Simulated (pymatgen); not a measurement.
# LiVNiO₄: X-ray and neutron lines compared

LiVNiO₄ in the orthorhombic space group Pnma, a = 10.403 Å, b = 6.028 Å and c = 4.931 Å (computed by DFT). Both patterns were computed from this one structure by kinematic theory, for Cu Kα radiation (1.5418 Å) and neutrons of 1.594 Å (nuclear scattering alone). The axis Q = 4π sin θ/λ doesn’t depend on the wavelength, so lines of the same planes stand at the same place.

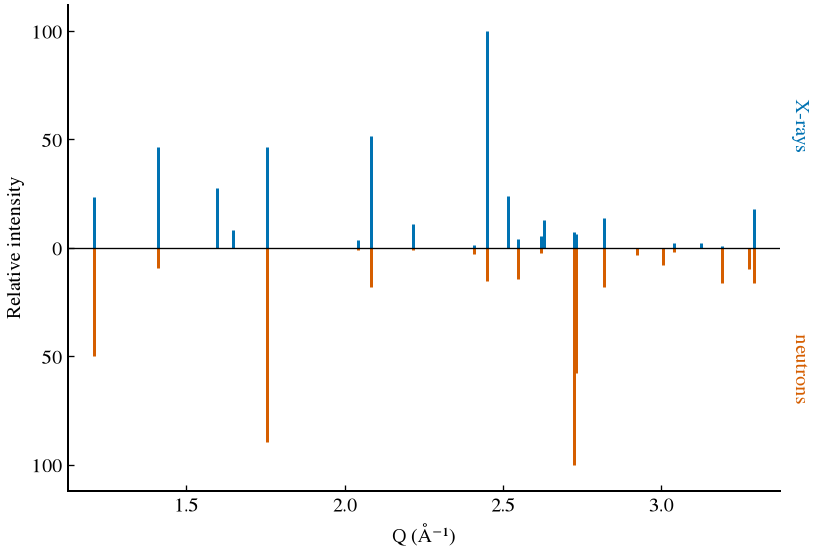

In the range that both cover, (311) (d = 2.567 Å) is the strongest line with X-rays and (221) (d = 2.305 Å) with neutrons. (221) goes from 7 % with X-rays to 100 % with neutrons. (311) goes from 100 % with X-rays to 16 % with neutrons. X-rays scatter from electrons, so Ni with 28 of them outweighs Li with 3, and the atoms' scattering falls off towards high Q. Neutrons scatter from nuclei, without such a fall-off, and with scattering lengths that have nothing to do with the number of electrons: 10.3 fm for Ni, −0.4 fm for V, 5.8 fm for O and −1.9 fm for Li. The negative sign of V and Li means a phase opposite to that of the other nuclei. The X-ray pattern was computed with B factors of 0.2 to 0.4 Å², the neutron pattern with the atoms at rest. Both patterns are scaled to their strongest line in the range shown; lines under about 0.5 % are missing. The structure is taken as given: this run doesn't tell whether it is the form that the compound takes at room conditions.

Wall times of the underlying runs (pymatgen, LiVNiO4), all on 1 thread of Arm Neoverse N1, shared host:

| run | wall time |
| --- | --- |
| X-ray powder pattern | 2.5 s |
| neutron powder pattern | 2.6 s |
